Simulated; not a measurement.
**Geometry relaxation of AsH$_{3}$**

- system: AsH$_{3}$
- method: RKS PBE0-D4/def2-TZVP

Figures and captions count atoms from 1; the log counts them from 0 in places.

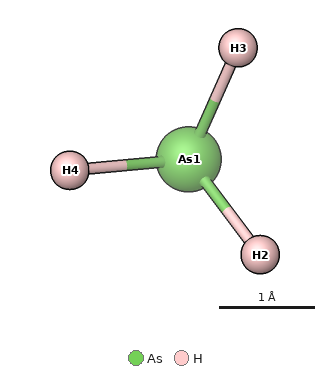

*The starting structure (ball-and-stick view, seen on its broad side; atoms are numbered from 1 in the order of the input).*

Bond lengths as drawn: As–H 1.52 Å.

### The input
```yaml
crystal:
  periodic: [false, false, false]
  atoms:
    - {symbol: As, position_ang: [0.042744, 0.107656, 2.156150]}
    - {symbol: H, position_ang: [-0.987788, 0.940251, 1.406500]}
    - {symbol: H, position_ang: [1.141589, 0.484632, 1.172515]}
    - {symbol: H, position_ang: [-0.311566, -1.144249, 1.366104]}
basis:
  gaussian: {orbitals: def2-TZVP}
hamiltonian: {xc: pbe0, dispersion: d4}
relax: {f_tol: 0.005, max_steps: 200}
```

Run on 4 threads of Arm Neoverse V1, 23 GiB of memory available, shared host.

Launch command:
```bash
dft run in.yaml --threads 4 --pin off --events-out ev --progress --plain --max-ram 9574MiB
```

### What the program printed
```
Functional definition: PBE0
  name "PBE0"
  cite "Adamo & Barone, J. Chem. Phys. 110, 6158 (1999) doi:10.1063/1.478522"
  cite "Perdew, Burke & Ernzerhof, Phys. Rev. Lett. 77, 3865 (1996) doi:10.1103/PhysRevLett.77.3865"
  parent pbe
  parameter a = 0.25
  parameter kappa = 0.804
  parameter beta = 0.06672455060314922
  exchange = (1 - a)*pbe_x(kappa = kappa, mu = beta*pi^2/3) + a*exact_x
  correlation = pbe_c(beta = beta)
555 factors; their error is unknown
mean field evaluation 1: about -60881.9005 eV, gradient 1.1e1 eV
mean field evaluation 2: about -60882.0538 eV, gradient 6.0e0 eV
mean field evaluation 4: about -60882.0955 eV, gradient 3.2e-1 eV
mean field evaluation 8: about -60882.3439 eV, gradient 1.4e-2 eV
mean field -60882.34395078 eV, -2237.3848726563 hartree, gradient 5.8e-6 eV, S^2 0.000000; 0 other end points of the search recorded, 0 dependent functions left out
the calculation of the forces begins
reference -60882.34397230 eV, -2237.3848734472 hartree; 18, 18 occupied and 48, 48 virtual orbitals, 555 factors
relax step   1: F+E_penalty+E_count = -60882.37103036 eV  Δ(F+E_penalty+E_count) = +0.000e0 eV  max|allowed force component| = 1.211e-2 eV/Å  Δτ_max = 0.0000 Å  (22 SCF iters, accepted)
these checks for a lower state are left out or cut short: starts, cluster_reference, orbital_swaps, neighbouring_geometries, increment
555 factors; their error is unknown
mean field evaluation 16: about -60882.0957 eV, gradient 1.3e-4 eV
mean field -60882.34396246 eV, -2237.3848730854 hartree, gradient 7.8e-6 eV, S^2 0.000000; 0 other end points of the search recorded, 0 dependent functions left out
the calculation of the forces begins
reference -60882.34398398 eV, -2237.3848738762 hartree; 18, 18 occupied and 48, 48 virtual orbitals, 555 factors
relax step   2: F+E_penalty+E_count = -60882.37104491 eV  Δ(F+E_penalty+E_count) = -1.455e-5 eV  max|allowed force component| = 7.713e-3 eV/Å  Δτ_max = 0.0028 Å  (28 SCF iters, accepted)
these checks for a lower state are left out or cut short: starts, cluster_reference, orbital_swaps, neighbouring_geometries, increment
555 factors; their error is unknown
mean field -60882.34396184 eV, -2237.3848730627 hartree, gradient 7.7e-6 eV, S^2 0.000000; 0 other end points of the search recorded, 0 dependent functions left out
the calculation of the forces begins
reference -60882.34398335 eV, -2237.3848738532 hartree; 18, 18 occupied and 48, 48 virtual orbitals, 555 factors
relax step   3: F+E_penalty+E_count = -60882.37104272 eV  Δ(F+E_penalty+E_count) = +2.185e-6 eV  max|allowed force component| = 1.882e-2 eV/Å  Δτ_max = 0.0014 Å  (28 SCF iters, rejected (line search))
these checks for a lower state are left out or cut short: starts, cluster_reference, orbital_swaps, neighbouring_geometries, increment
555 factors; their error is unknown
mean field evaluation 32: about -60882.3440 eV, gradient 6.3e-5 eV
mean field -60882.34397022 eV, -2237.3848733705 hartree, gradient 7.8e-6 eV, S^2 0.000000; 0 other end points of the search recorded, 0 dependent functions left out
the calculation of the forces begins
reference -60882.34399173 eV, -2237.3848741613 hartree; 18, 18 occupied and 48, 48 virtual orbitals, 555 factors
relax step   4: F+E_penalty+E_count = -60882.37105187 eV  Δ(F+E_penalty+E_count) = -6.962e-6 eV  max|allowed force component| = 1.967e-3 eV/Å  Δτ_max = 0.0007 Å  (28 SCF iters, accepted)
```

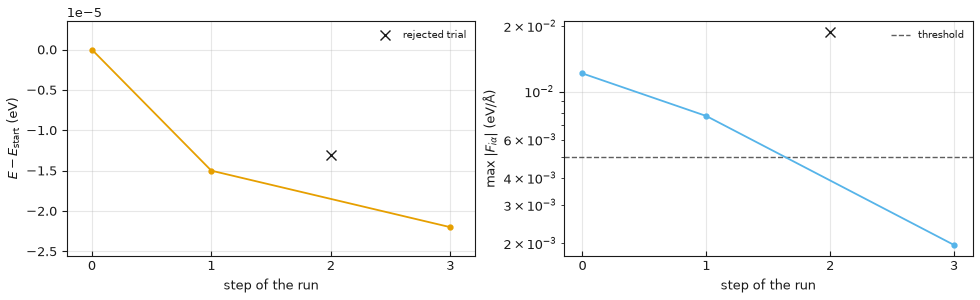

*Progress of the relaxation, step by step (the first geometry is step 0 here and step 1 in the log).*

The energy falls by next to nothing (0.0 eV) in 3 geometry steps. Largest force component: 0.012 eV/Å at the start, 0.002 eV/Å at the end. The line search rejected the trial step at point 2 (counted from 0) and went back. The atoms keep their places after the best rigid fit (all moves are under 0.005 Å).

```
555 factors; their error is unknown
mean field -60882.34397022 eV, -2237.3848733705 hartree, gradient 7.8e-6 eV, S^2 0.000000; 1 other end points of the search recorded, 0 dependent functions left out
the calculation of the forces begins
reference -60882.34399173 eV, -2237.3848741613 hartree; 18, 18 occupied and 48, 48 virtual orbitals, 555 factors
Total energy: -60882.37107339 eV, -2237.3858693936 hartree
Atom 0 at     0.043028     0.108122     2.157001 Å, force    -0.000345    -0.000456    -0.001293 eV/Å
Atom 1 at    -0.987478     0.938723     1.406272 Å, force     0.000031     0.001424     0.000354 eV/Å
Atom 2 at     1.140823     0.483637     1.172473 Å, force     0.000426     0.000998     0.000236 eV/Å
Atom 3 at    -0.311394    -1.142192     1.365524 Å, force    -0.000112    -0.001967     0.000702 eV/Å
Dipole moment:    -0.008006    -0.001200    -0.070592 e Å
```

### Trajectory as extended XYZ (Å, eV, eV/Å), 4 frames, from step=1 to step=4
```
4
Properties=species:S:1:pos:R:3:forces:R:3 step=1 energy=-60882.37103
As    0.0427    0.1077    2.1561    0.0006   0.0039  -0.0055
H    -0.9878    0.9403    1.4065    0.0066  -0.0102   0.0020
H     1.1416    0.4846    1.1725   -0.0090  -0.0058   0.0040
H    -0.3116   -1.1442    1.3661    0.0018   0.0121  -0.0005
4
Properties=species:S:1:pos:R:3:forces:R:3 step=2 energy=-60882.37104
As    0.0432    0.1083    2.1575   -0.0018  -0.0019  -0.0077
H    -0.9875    0.9383    1.4061    0.0008   0.0032   0.0023
H     1.1407    0.4833    1.1724    0.0008   0.0024   0.0019
H    -0.3114   -1.1416    1.3653    0.0002  -0.0037   0.0036
4
Properties=species:S:1:pos:R:3:forces:R:3 step=3 energy=-60882.37104 accepted=F
As    0.0428    0.1078    2.1562    0.0049   0.0056   0.0188
H    -0.9872    0.9390    1.4065   -0.0059   0.0035  -0.0052
H     1.1407    0.4839    1.1726    0.0043   0.0008  -0.0051
H    -0.3113   -1.1424    1.3659   -0.0033  -0.0099  -0.0085
4
Properties=species:S:1:pos:R:3:forces:R:3 step=4 energy=-60882.37105
As    0.0430    0.1081    2.1570   -0.0003  -0.0005  -0.0013
H    -0.9875    0.9387    1.4063    0.0000   0.0014   0.0004
H     1.1408    0.4836    1.1725    0.0004   0.0010   0.0002
H    -0.3114   -1.1422    1.3655   -0.0001  -0.0020   0.0007
```

### Summary

| quantity | value |
| --- | --- |
| outcome | converged |
| total energy | −60882.3711 eV |
| mean-field energy | −60882.3440 eV |
| dispersion energy | −0.0271 eV |
| SCF solution under orbital rotations | stable |
| largest force (length of the vector) at the end | 0.002 eV/Å |
| dipole moment | 0.34 D |
| wall time | 1.8 s (CPU time 5.9 s) |
| peak memory | 0.43 GiB |
